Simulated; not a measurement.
System: Li₂HfN₂, space group P-3m1 (No. 164).

Input file:
```
crystal:
  lattice:
    - [3.2438082549, 0.0, 0.0]
    - [-1.6219041275, 2.8092203537, 0.0]
    - [0.0, 0.0, 5.4228839291]
  atoms:
    - { symbol: Li, position: [0.6666666667, 0.3333333333, 0.3834678931] }
    - { symbol: Li, position: [0.3333333333, 0.6666666667, 0.6165321069] }
    - { symbol: Hf, position: [0.0, 0.0, 0.0] }
    - { symbol: "N", position: [0.6666666667, 0.3333333333, 0.778423929] }
    - { symbol: "N", position: [0.3333333333, 0.6666666667, 0.221576071] }
kpoints:
  mp_grid: { grid: [9, 9, 4] }
hamiltonian:
  xc: pbe
scf:
  occupations: { method: fixed }
dielectric: {}
```

Launched with:
```bash
dft run input.yaml --threads 4 --pin off --max-ram 5529MiB --backend cpu --events-out ev --progress --plain --runs-dir out
```

How it was computed, with an electronic-structure code: Born effective charges by linear response at the zone centre, in units of the proton charge, Cartesian axes of the given cell; DFT, PBE, plane waves, PAW. Level: PBE, no spin polarisation.

periodic directions 3; potentials PAW; wave cutoff 420 eV; k mesh 9×9×4.

Predict the mean Born effective charge of each atom. The cases: Li 1; Li 2; Hf; N 1; N 2.

The largest in size is that of Hf, 4.85 e, and the charges add up to 0.00 e. Hf is the most anisotropic: its diagonal components run from 2.41 to 6.08 e.

```csv
atom,mean Born effective charge (e),Born charge xx (e),Born charge zz (e)
Li 1,0.91,0.728,1.273
Li 2,0.91,0.728,1.273
Hf,4.85,6.077,2.410
N 1,-3.34,-3.767,-2.478
N 2,-3.34,-3.767,-2.478
```

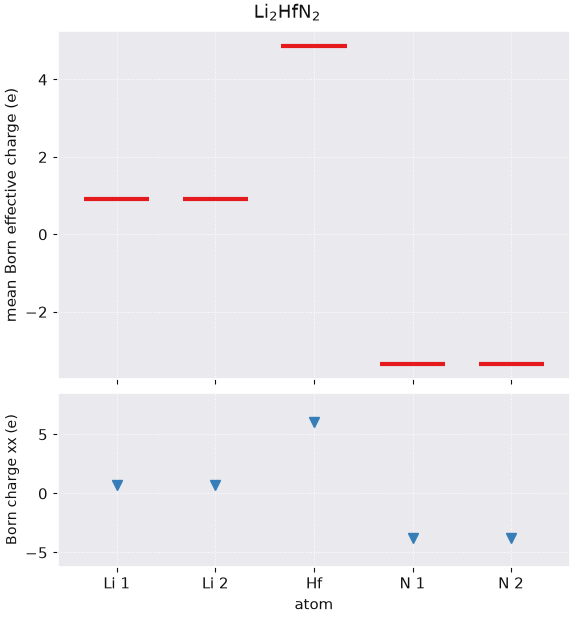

Time and hardware: the run behind this (5 atoms in its input) needed 22 s (wall time) on 4 threads of Intel Xeon 6975P-C (Granite Rapids), with a peak memory of 0.93 GiB. The host was shared, and the program was a development build.
